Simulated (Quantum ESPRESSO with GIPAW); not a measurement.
# ¹⁹F powder pattern of ZnHOF at rest

ZnHOF (space group Pnma, No. 62). Shieldings were computed by the GIPAW method with PBE in Quantum ESPRESSO, after the atoms had been relaxed in the given cell. A straight line, fitted to 7 measured shifts of other solids with a scatter of 6.5 ppm, turns shielding into shift; the zero is CFCl₃. The plot shows what the F site would give in a powder that doesn't spin, from the shielding tensor alone; couplings to other nuclei are left out, and 0.55 ppm of broadening is added. The tensor is scaled by the slope of the line, as the shift is.

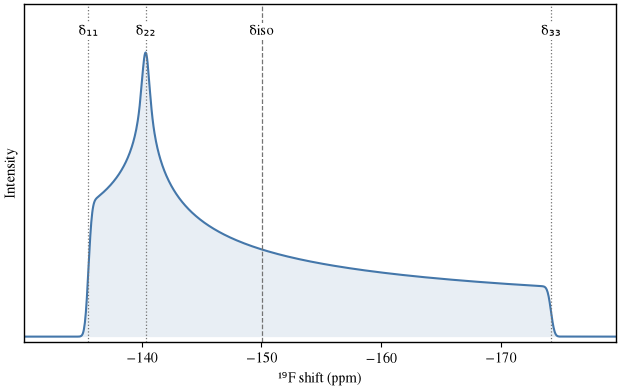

Each F atom has three Zn at 2.10 to 2.14 Å. The pattern begins at δ₁₁ = −135.5 ppm, peaks at δ₂₂ = −140.3 ppm and ends at δ₃₃ = −174.2 ppm: the shifts with the field along each of the tensor's own axes. The span is 38.7 ppm; the mean of the three, −150.0 ppm, is where the line stands under fast magic-angle spinning.

Wall times in the study that this comes from, which may hold more runs than are used here (PBE, ZnHOF, 16 atoms, k-mesh 2×6×4, cutoff 55 Ry), all on 4 MPI ranks of Intel Xeon 6975P-C (Granite Rapids), shared host:

| program | run | wall time |
| --- | --- | --- |
| Quantum ESPRESSO's pw.x | SCF | 2.1 min |
| Quantum ESPRESSO's gipaw.x | NMR shieldings | 17 min |

Each time is that of one step. Some steps read the files of earlier runs, which need not all be listed here.

[This study's Quantum ESPRESSO runs used a patched development version (8.0dev).]
